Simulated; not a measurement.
# Electronic density of states of 1T-MgI₂ monolayer compressed by 1 %

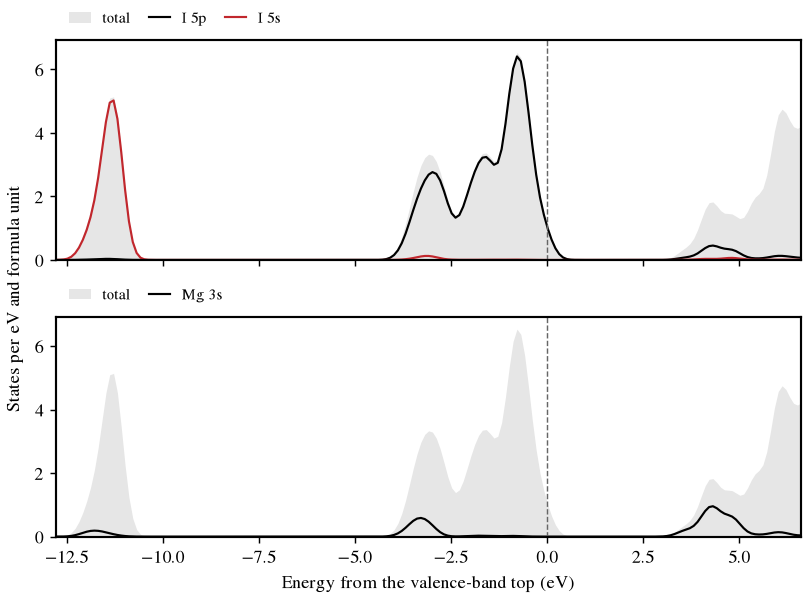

1T-MgI₂ monolayer compressed by 1 %, with a = 4.099 Å in the plane. Computed with PBEsol (a plane-wave cutoff of 420 eV and 6 × 6 × 1 k-points). The curves are smoothed (Gaussian, σ = 0.21 eV). Zero is the top of the valence band. Much of the empty weight without a curve is what the projection leaves unassigned; the run counts them as Mg 3p, though other empty shells have a part in them.

At the top of the valence band, within 1 eV of its edge, the states are almost purely I 5p (98 %). The gap is 3.6 eV wide. Two groups of filled states stand apart in the plot, 7.1 eV from each other: 12 electrons per formula unit between −3.9 and 0.0 eV (I 5p leads) and 4 electrons per formula unit between −12.2 and −11.0 eV (I 5s leads). The highest peak of filled states in the plot, at about −0.8 eV, is almost purely I 5p (98 %).

PBEsol as a rule gives too small a gap. The run has no spin–orbit coupling, which matters for I.

The run (SCF, states at listed k-points and DOS, PBEsol, MgI2, 3 atoms, k-mesh 6×6×1, cutoff 420 eV) took 4.8 s on 4 threads of Arm Neoverse V1, shared host.
